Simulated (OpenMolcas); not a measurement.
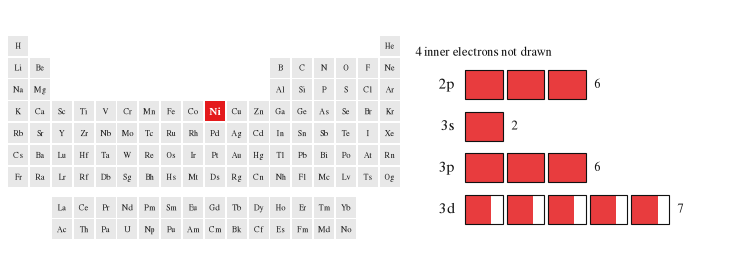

Fig. 1: Left, the place of nickel in the periodic table; right, the outer shells of the leading configuration of the lowest level: a box for each of the 2l + 1 orbitals, shaded by the share of the shell that is filled, with the electron count at the right.

Ni³⁺: multiconfigurational calculation (part 1 of 2)

Ni³⁺, among 3 point charges of −1.5 e at 1.76 Å, trigonal planar (D3h), whose field is part of the energies. Computed at this level: state-averaged CASSCF, active space 7 electrons in the shell 3d, basis ANO-RCC-VDZP, DKH2 scalar Hamiltonian, spin-orbit coupling by RASSI with atomic mean-field integrals (OpenMolcas).

### Log (extracts)
```
--- SEWARD ---
Basis set label: NI.ANO-RCC...5S4P2D1F.

      Electronic valence basis set:
      ------------------
      Associated Effective Charge  28.000000 au
      Associated Actual Charge     28.000000 au
      Nuclear Model: Point charge

      Shell  nPrim  nBasis  Cartesian Spherical Contaminant
         s      21       5        X
         p      15       4        X
         d      10       2                 X
         f       6       1                 X
                  Relativistic Douglas-Kroll-Hess integrals:
                    - DKH order of Hamiltonian: 2
                    - DKH order of Properties : 0
                  Atomic mean-field integrals
--- RASSCF ---
Wave function specifications:
      -----------------------------

      Number of closed shell electrons          18
      Number of electrons in active shells       7
      Max number of holes in RAS1 space          0
      Max nr of electrons in RAS3 space          0
      Number of inactive orbitals                9
      Number of active orbitals                  5
      Number of secondary orbitals              20
      Spin quantum number                      1.5
      State symmetry                             1
Orbital specifications:
      -----------------------

      Symmetry species                           1
                                                 a
      Frozen orbitals                            0
      Inactive orbitals                          9
      Active orbitals                            5
      RAS1 orbitals                              0
      RAS2 orbitals                              5
      RAS3 orbitals                              0
      Secondary orbitals                        20
      Deleted orbitals                           0
      Number of basis functions                 34
      Number of CSFs                            10
      Number of root(s) required                10
      Iter CI   SX   CI       RASSCF       Energy    max ROT     max BLB   max BLB  Level Ln srch  Step   QN
          iter iter root      energy       change     param      element    value   shift minimum  type update
 Nr of preliminary CI iterations:   1
      Total energies have been shifted. Add                -1000.00 au
        1   1    7    0  -520.59144792    0.00E+00  -1.65E-01*  14  27 1  6.59E-01*  0.00   0.00    SX    NO
        2   1    8    0  -520.90390552   -3.12E-01* -8.32E-02    9  22 1  4.34E-01*  0.00   0.00    SX    NO
        3   1    7    0  -520.94388009   -4.00E-02*  6.52E-02    7  20 1 -2.38E-01*  0.00   0.00    SX    NO
        4   1    7    0  -520.96593919   -2.21E-02* -4.96E-02    9  22 1  1.89E-01*  0.00   0.00    SX    NO
        5   1    7    0  -520.97469464   -8.76E-03* -2.00E-02    7  20 1 -1.45E-01*  0.00   0.56    LS   YES
        6   1    6    0  -520.99080550   -1.61E-02* -2.41E-03   10  23 1  1.14E-02*  0.00   1.10    QN   YES
        7   1    5    0  -520.99095225   -1.47E-04*  1.16E-04    9  22 1  1.03E-03*  0.00   0.97    QN   YES
        8   1    4    0  -520.99095258   -3.30E-07* -1.54E-05    9  22 1  1.10E-04*  0.00   1.08    QN   YES
        9   1    3    0  -520.99095258   -4.87E-09  -3.16E-06   12  16 1 -3.90E-06   0.00   1.00    QN   YES
      Convergence after  9 iterations
       10   1    3    0  -520.99095258   -3.41E-11  -3.16E-06   12  16 1  5.27E-07   0.00   1.00    QN   YES
      Natural orbitals and occupation numbers for root  1
      sym 1:   1.076747   1.923253   1.000000   1.923253   1.076747
      Natural orbitals and occupation numbers for root  2
      sym 1:   1.198399   1.198399   1.801601   1.801601   1.000000
      Natural orbitals and occupation numbers for root  3
      sym 1:   1.198399   1.801601   1.000000   1.198399   1.801601
::    RASSCF root number  1 Total energy:  -1521.03465492
::    RASSCF root number  2 Total energy:  -1521.03007074
::    RASSCF root number  3 Total energy:  -1521.03007074
::    RASSCF root number  4 Total energy:  -1521.01730923
::    RASSCF root number  5 Total energy:  -1521.01730923
::    RASSCF root number  6 Total energy:  -1521.01086554
::    RASSCF root number  7 Total energy:  -1521.01086256
::    RASSCF root number  8 Total energy:  -1520.93429906
::    RASSCF root number  9 Total energy:  -1520.93429905
::    RASSCF root number 10 Total energy:  -1520.88978476
--- RASSCF ---
Wave function specifications:
      -----------------------------

      Number of closed shell electrons          18
      Number of electrons in active shells       7
      Max number of holes in RAS1 space          0
      Max nr of electrons in RAS3 space          0
      Number of inactive orbitals                9
      Number of active orbitals                  5
      Number of secondary orbitals              20
      Spin quantum number                      0.5
      State symmetry                             1
Orbital specifications:
      -----------------------

      Symmetry species                           1
                                                 a
      Frozen orbitals                            0
      Inactive orbitals                          9
      Active orbitals                            5
      RAS1 orbitals                              0
      RAS2 orbitals                              5
      RAS3 orbitals                              0
      Secondary orbitals                        20
      Deleted orbitals                           0
      Number of basis functions                 34
      Number of CSFs                            40
      Number of root(s) required                40
      Iter CI   SX   CI       RASSCF       Energy    max ROT     max BLB   max BLB  Level Ln srch  Step   QN
          iter iter root      energy       change     param      element    value   shift minimum  type update
 Nr of preliminary CI iterations:   1
      Total energies have been shifted. Add                -1000.00 au
        1   1    6    0  -520.85179556    0.00E+00   6.24E-03   10  23 1 -1.86E-02*  0.00   0.00    SX    NO
        2   1    6    0  -520.85202694   -2.31E-04* -3.51E-03    9  20 1 -1.70E-02*  0.00   0.00    SX    NO
        3   1    6    0  -520.85208473   -5.78E-05* -3.10E-03    9  20 1  1.15E-02*  0.00   0.00    SX    NO
        4   1    6    0  -520.85212029   -3.56E-05* -2.49E-03    9  20 1 -9.72E-03*  0.00   0.00    SX    NO
        5   1    6    0  -520.85214435   -2.41E-05* -1.11E-03    9  20 1  7.88E-03*  0.00   0.55    LS   YES
        6   1    4    0  -520.85219191   -4.76E-05* -8.72E-06   10  23 1 -4.13E-05   0.00   1.01    QN   YES
        7   1    3    0  -520.85219191   -1.78E-09   4.46E-07    9  20 1 -3.39E-06   0.00   1.03    QN   YES
      Convergence after  7 iterations
        8   1    3    0  -520.85219191   -1.02E-11   4.46E-07    8  21 1 -5.42E-07   0.00   1.03    QN   YES
      Natural orbitals and occupation numbers for root  1
      sym 1:   1.129423   1.741172   1.129427   1.741128   1.258850
      Natural orbitals and occupation numbers for root  2
      sym 1:   1.129427   1.741128   1.129423   1.741172   1.258850
      Natural orbitals and occupation numbers for root  3
      sym 1:   1.231096   1.500000   1.537807   1.500000   1.231096
::    RASSCF root number  1 Total energy:  -1520.93404108
::    RASSCF root number  2 Total energy:  -1520.93404108
::    RASSCF root number  3 Total energy:  -1520.92963469
::    RASSCF root number  4 Total energy:  -1520.92957487
::    RASSCF root number  5 Total energy:  -1520.92527564
::    RASSCF root number  6 Total energy:  -1520.92527563
::    RASSCF root number  7 Total energy:  -1520.92146412
::    RASSCF root number  8 Total energy:  -1520.92146412
::    RASSCF root number  9 Total energy:  -1520.92104781
::    RASSCF root number 10 Total energy:  -1520.91979498
::    RASSCF root number 11 Total energy:  -1520.91979498
::    RASSCF root number 12 Total energy:  -1520.90592247
::    RASSCF root number 13 Total energy:  -1520.90592247
::    RASSCF root number 14 Total energy:  -1520.90028820
::    RASSCF root number 15 Total energy:  -1520.89947070
::    RASSCF root number 16 Total energy:  -1520.89947070
::    RASSCF root number 17 Total energy:  -1520.88878084
::    RASSCF root number 18 Total energy:  -1520.88874701
::    RASSCF root number 19 Total energy:  -1520.88774392
::    RASSCF root number 20 Total energy:  -1520.88330457
::    RASSCF root number 21 Total energy:  -1520.88330457
::    RASSCF root number 22 Total energy:  -1520.87774575
::    RASSCF root number 23 Total energy:  -1520.87774574
::    RASSCF root number 24 Total energy:  -1520.87609040
::    RASSCF root number 25 Total energy:  -1520.87596561
::    RASSCF root number 26 Total energy:  -1520.87596561
::    RASSCF root number 27 Total energy:  -1520.86929479
::    RASSCF root number 28 Total energy:  -1520.86929479
::    RASSCF root number 29 Total energy:  -1520.80182228
::    RASSCF root number 30 Total energy:  -1520.80174489
```

(Continued in part 2.) Outcome of the run: converged.

Run time: the OpenMolcas run behind this took 10 s of wall time on one thread of Arm Neoverse V1. The command was `OMP_NUM_THREADS=1 MOLCAS_MEM=1689 MOLCAS_PROJECT=a pymolcas a.inp > a.log`. The host was shared with other jobs, which can slow a run.
